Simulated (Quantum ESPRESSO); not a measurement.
# Phonons of Au

Gold (Au) in the cubic space group Fm3̄m; a = 4.045 Å. The plot shows phonons computed with LDA in Quantum ESPRESSO from force constants that density-functional perturbation theory gave on 4 × 4 × 4 wavevectors, at the computed lattice constants. The density of states is smoothed a little.

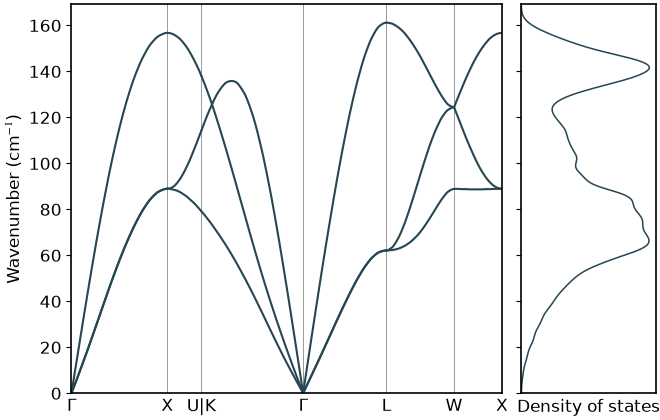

The top of the dispersion is 161 cm⁻¹, reached at L. The slopes of the acoustic branches next to Γ give speeds of sound towards X of 1.3 km/s for the two transverse waves and 3.2 km/s for the longitudinal one. Along Γ–X, for example, the two lowest branches coincide: they are the transverse acoustic pair, which reaches 89.0 cm⁻¹ at X.

| point | frequencies (cm⁻¹) |
| --- | --- |
| Γ | 0.0 (3×) |
| X | 89.0 (2×), 157 |
| U, K | 79.2, 114, 138 |
| L | 62.1 (2×), 161 |
| W | 88.9, 124 (2×) |

Wall times in the study that this comes from, which may hold more runs than are used here (LDA, Au, 1 atom, k-mesh 16×16×16, cutoff 40 Ry), on shared hosts:

| program | run | q-mesh | hardware | wall time |
| --- | --- | --- | --- | --- |
| Quantum ESPRESSO's pw.x | SCF | – | 4 MPI ranks of Intel Xeon 6975P-C (Granite Rapids) | 5.5 s |
| Quantum ESPRESSO's ph.x | phonons by linear response | 4×4×4 | 4 MPI ranks of Intel Xeon 6975P-C (Granite Rapids) | 9.4 min |
| Quantum ESPRESSO's matdyn.x | phonon dispersion | 4×4×4 | 1 thread of Intel Xeon 6975P-C (Granite Rapids) | 0.65 s |

Each time is that of one step. Some steps read the files of earlier runs, which need not all be listed here.

[This study's Quantum ESPRESSO runs used version 7.5.]
